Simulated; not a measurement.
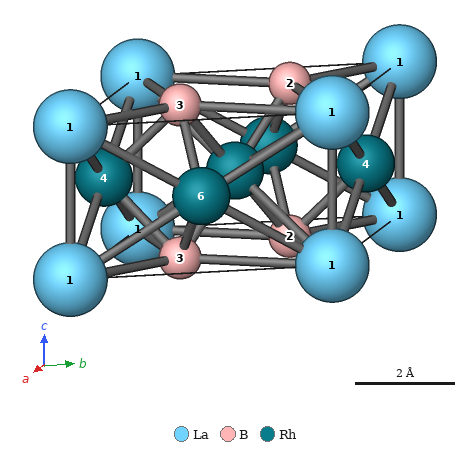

Fig. 1: The structure as given in the input (ball-and-stick view of the cell of the calculation, seen slightly off an axis; atoms are numbered from 1 in the order of the input). An atom can appear more than once, as a periodic image.

## Single-point calculation of LaRh$_{3}$B$_{2}$

The run: single-point calculation of LaRh$_{3}$B$_{2}$ (P6/mmm, 6 atoms in the cell). Method and program: DFT PBE, scalar-relativistic, plane waves, PAW, no spin polarisation.

The structure derives from an entry of the Crystallography Open Database. Figures and captions count atoms from 1; the log counts them from 0 in places.

**Log**
```
Engine: dft, aarch64-unknown-linux-gnu
Pseudopotentials: kind: paw
Pseudopotential: La, paw, valence charge 11, recommended cutoff 420 eV (normal), La.paw
Pseudopotential: B, paw, valence charge 3, recommended cutoff 420 eV (normal), B.paw
Pseudopotential: Rh, paw, valence charge 17, recommended cutoff 420 eV (normal), Rh.paw
Functional definition: PBE
  parameter kappa = 0.804
  parameter beta = 0.06672455060314922
  exchange = pbe_x(kappa = kappa, mu = beta*pi^2/3)
  correlation = pbe_c(beta = beta)
Crystal: 6 atoms, lattice volume = 82.596 Å³
Basis set: ecut = 420 eV, 1601 PW (Γ), exchange–correlation on 80×80×48 points (8 copies of the dense FFT grid, shifted against one another)
Bands: 41, of which v1, the nominal top of the filled ones, is band 34 counted from 1 (33 counted from 0)
Symmetry: 24 space group operations
Space group: P6/mmm (ITA 191), of the structure as read, at distance tolerance 4.4e-5 Å
k-points: 28 of 216
Non-local potential: La, projectors of the file, l = 0: 3, l = 1: 2, l = 2: 2, l = 3: 3
Non-local potential: B, projectors of the file, l = 0: 2, l = 1: 2, l = 2: 1
Non-local potential: Rh, projectors of the file, l = 0: 3, l = 1: 2, l = 2: 2, l = 3: 1
PAW form: soft (Blöchl's): semilocal exchange-correlation on the pseudo side does not see the compensation charge
PAW one-centre angular grid: La, 590 points (default); XC on 64 Gauss nodes
PAW one-centre angular grid: B, 110 points (default); XC on 64 Gauss nodes
PAW one-centre angular grid: Rh, 590 points (default); XC on 64 Gauss nodes
Initial density: superposition of atomic densities (neutral atoms: chi_scale 0, normalization atom), corrected by the library's trained network
Initial wavefunctions: pseudopotential atomic-orbital guess
Functional: x = pbe(κ = 0.804, μ = 0.2195149727645171), c = pbe(β = 0.06672455060314922)
SCF iter   1: F=—  HF=-25774.622630 eV  |F-HF|=—  |Δ(HF+E_count)|=         —  Δρ=7.04e-3  dr2=4.57e-2  ethr=1.77e-3  ⟨swp⟩=4.7  Hψ=3957  notcnv=0
preconditioner: auto → Kerker (q_TF=auto, 2.641 Å⁻¹)  [metal: Δε(μ)=0.036 eV  Ē_g=7.232 eV  σ=0.100 eV  W_gap=0.20  n_scr=32 (ndim 8)  ℏωp=26.5 eV  f_vac=0.000  D(μ)=1.99/eV (n_scr^D=8)]
SCF iter   2: F=—  HF=-25774.618106 eV  |F-HF|=—  |Δ(HF+E_count)|=   4.52e-3  Δρ=2.85e-3  dr2=7.48e-3  ethr=6.73e-5  ⟨swp⟩=1.9  Hψ=1821  notcnv=0
SCF iter   3: F=—  HF=-25774.617173 eV  |F-HF|=—  |Δ(HF+E_count)|=   9.33e-4  Δρ=7.25e-4  dr2=7.13e-4  ethr=1.10e-5  ⟨swp⟩=2.2  Hψ=1557  notcnv=0
SCF iter   4: F=—  HF=-25774.617022 eV  |F-HF|=—  |Δ(HF+E_count)|=   1.51e-4  Δρ=1.64e-4  dr2=2.16e-5  ethr=1.05e-6  ⟨swp⟩=2.2  Hψ=1849  notcnv=0
SCF iter   5: F=—  HF=-25774.617004 eV  |F-HF|=—  |Δ(HF+E_count)|=   1.84e-5  Δρ=4.09e-5  dr2=1.34e-6  ethr=3.18e-8  ⟨swp⟩=2.0  Hψ=1901  notcnv=0
SCF iter   6: F=-25774.617004 eV  HF=-25774.617004 eV  |F-HF|=5.11e-8  |Δ(HF+E_count)|=   5.19e-8  Δρ=1.09e-5  dr2=8.76e-8  ethr=1.47e-10  ⟨swp⟩=9.9  Hψ=5290  notcnv=0
SCF 1 converged in 6 iterations: F = -25774.617004 eV  dr2 = 8.76e-8
  greatest PAW one-centre occupation: 1.000 electrons in one spin orbital (limit 2), on the Rh atom at site 5 (counted from 0), in its partial waves of l = 0
```

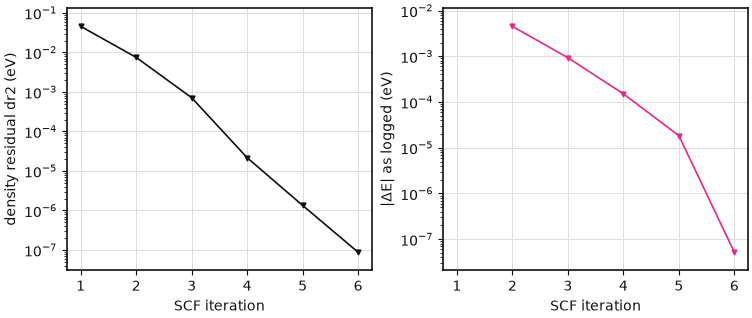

Fig. 2: Convergence of the self-consistent field: density residual dr2 and size of the energy change against the SCF iteration. The residual falls at every step.

```
SCF converged after 6 iterations
Free energy (F): -25774.617004 eV
Harris-Foulkes:  -25774.617004 eV  (|F-HF|=5.11e-8)
Internal energy: -25774.605623 eV  (E = F + TS)
E sigma→0 (E₀):  -25774.611313 eV
Entropy (-TS):   -0.011381 eV (-1.897 meV/atom)
Fermi energy:    17.917870 eV
--- Per-component energies (eV) ---
  E_band       = -374.197615
  E_kinetic    = 2010.810360
  E_local      = -6487.901749  (includes V_loc(G=0)·N_el)
  E_nonlocal   = 1182.912137
  E_hartree    = 2433.528170
  E_xc         = -871.724688
  E_vxc        = -1062.996747  (∫ρ·V_xc dr)
  E_paw        = -16335.581579  (= ΣΔE_a)
  E_vpaw       = -884.103790  (= ΣTr[D̂ρ^β])
  E_aug_tail   = 0.002641  (compensation charges beyond the density's cutoff)
  E_ewald      = -7706.650914
  E_smearing   = -0.011381  (= −TS)
  E_closure    = -0.000000  (closes the sum)
  Σ components = -25774.617004   (vs F -25774.617004, Δ=0.00e0)
--- Forces (eV/Å), atoms counted from 1 ---
  atom   1  La     0.00000000     0.00000000     0.00000000
  atom   2  B      0.00000000     0.00000000     0.00000000
  atom   3  B     -0.00000000    -0.00000000     0.00000000
  atom   4  Rh     0.00000000    -0.00000000     0.00000000
  atom   5  Rh     0.00000000    -0.00000000     0.00000000
  atom   6  Rh     0.00000000    -0.00000000     0.00000000
  max |Σ_I F_I| component: 3.70e-17 eV/Å
--- Stress (GPa, compression-positive) ---
        0.075353      -0.000000       0.000000
       -0.000000       0.075353       0.000000
        0.000000       0.000000       1.409965
  P = ⅓ Tr σ = 0.5202 GPa (5.202 kbar)
--- Band table (eV; the first three rows and the last of 28) ---
  k-point 0: bands = ["-60.6185", "-60.5744", "-60.5744", "-28.9454", "-28.6145", "-28.6145", "-28.5017", "-28.4501", "-28.4501", "-28.3305", "-28.3305", "-28.2248", "-14.3585", "1.8641", "1.8641", "3.1189", "7.7592", "11.8739", "11.8739", "11.9174", "12.5154", "12.9314", "13.7138", "14.0455", "14.0455", "15.3132", "15.3132", "16.2671", "16.2671", "16.8503", "16.8503", "17.0714", "17.9948", "17.9948", "18.4802", "18.6310", "19.1830", "20.0113", "20.0113", "20.0590", "20.0590"]
  k-point 1: bands = ["-60.6173", "-60.5733", "-60.5733", "-28.9430", "-28.6123", "-28.6123", "-28.5226", "-28.4694", "-28.4694", "-28.3288", "-28.3288", "-28.2234", "-14.2576", "1.9494", "1.9494", "2.2801", "8.1881", "10.7241", "12.3399", "12.3399", "12.8104", "13.9191", "14.2351", "14.2535", "14.2535", "14.5873", "14.5873", "16.3415", "16.3415", "16.4726", "16.4726", "16.8169", "18.4886", "18.5994", "18.5994", "18.6247", "19.5227", "19.7867", "19.7867", "20.1417", "20.1417"]
  k-point 2: bands = ["-60.6150", "-60.5710", "-60.5710", "-28.9382", "-28.6079", "-28.6079", "-28.5642", "-28.5079", "-28.5079", "-28.3254", "-28.3254", "-28.2207", "-14.0448", "0.8904", "2.1265", "2.1265", "9.3361", "9.7515", "12.1997", "13.3629", "13.3629", "13.6821", "13.6821", "14.8727", "14.9473", "14.9473", "15.3839", "16.1155", "16.1155", "16.3738", "16.4960", "16.4960", "17.6716", "17.6716", "17.8314", "18.5055", "18.8285", "18.8285", "20.3676", "20.7709", "20.7709"]
  k-point 27: bands = ["-60.5919", "-60.5919", "-60.5699", "-28.7547", "-28.7547", "-28.5580", "-28.5559", "-28.5559", "-28.5271", "-28.3734", "-28.2901", "-28.2901", "-13.9355", "0.3443", "2.2436", "2.2436", "10.2022", "10.2022", "12.4110", "12.4110", "13.2265", "14.0222", "14.0222", "14.1460", "14.3994", "14.3994", "14.5005", "16.2649", "16.2649", "16.5606", "16.5732", "16.5732", "17.4117", "17.5497", "17.5497", "18.0527", "19.7725", "20.2928", "20.2928", "20.7293", "21.0714"]
```

This output came from the following input.

**Input file**
```yaml
crystal:
  lattice:
    - [5.50121801, 0.0, 0.0]
    - [-2.750609, 4.76419455, 0.0]
    - [0.0, 0.0, 3.15143572]
  atoms:
    - { symbol: La, position: [0.0, 0.0, 0.0] }
    - { symbol: B, position: [0.3333333333, 0.6666666667, 0.0] }
    - { symbol: B, position: [0.6666666667, 0.3333333333, 0.0] }
    - { symbol: Rh, position: [0.5, 0.0, 0.5] }
    - { symbol: Rh, position: [0.5, 0.5, 0.5] }
    - { symbol: Rh, position: [0.0, 0.5, 0.5] }
basis:
  ecutwfc: 420
kpoints:
  mp_grid: { grid: [6, 6, 6] }
hamiltonian:
  xc: pbe
scf:
  occupations: { method: gaussian, width: 0.1 }
output:
  forces: true
  stress: true
  eigenvalues: true
```

Launched with:
```bash
dft run input.yaml --threads 8 --pin off --max-ram 14336MiB --backend cpu --events-out ev --progress --plain --runs-dir out
```

**Results in brief**

```tsv
quantity	value
outcome	converged
space group (tolerance 0.01 Å)	P6/mmm (191)
electrons treated	68
free energy	−25774.6170 eV
Fermi energy	17.918 eV
gap on the k-point mesh	none (metallic)
pressure	0.52 GPa
largest force (length of the vector)	under 0.001 eV/Å
hardware	8 threads of Arm Neoverse V1, 24 GiB of memory available, shared host
wall time	0.92 s (CPU time 5.8 s)
peak memory	0.54 GiB
```
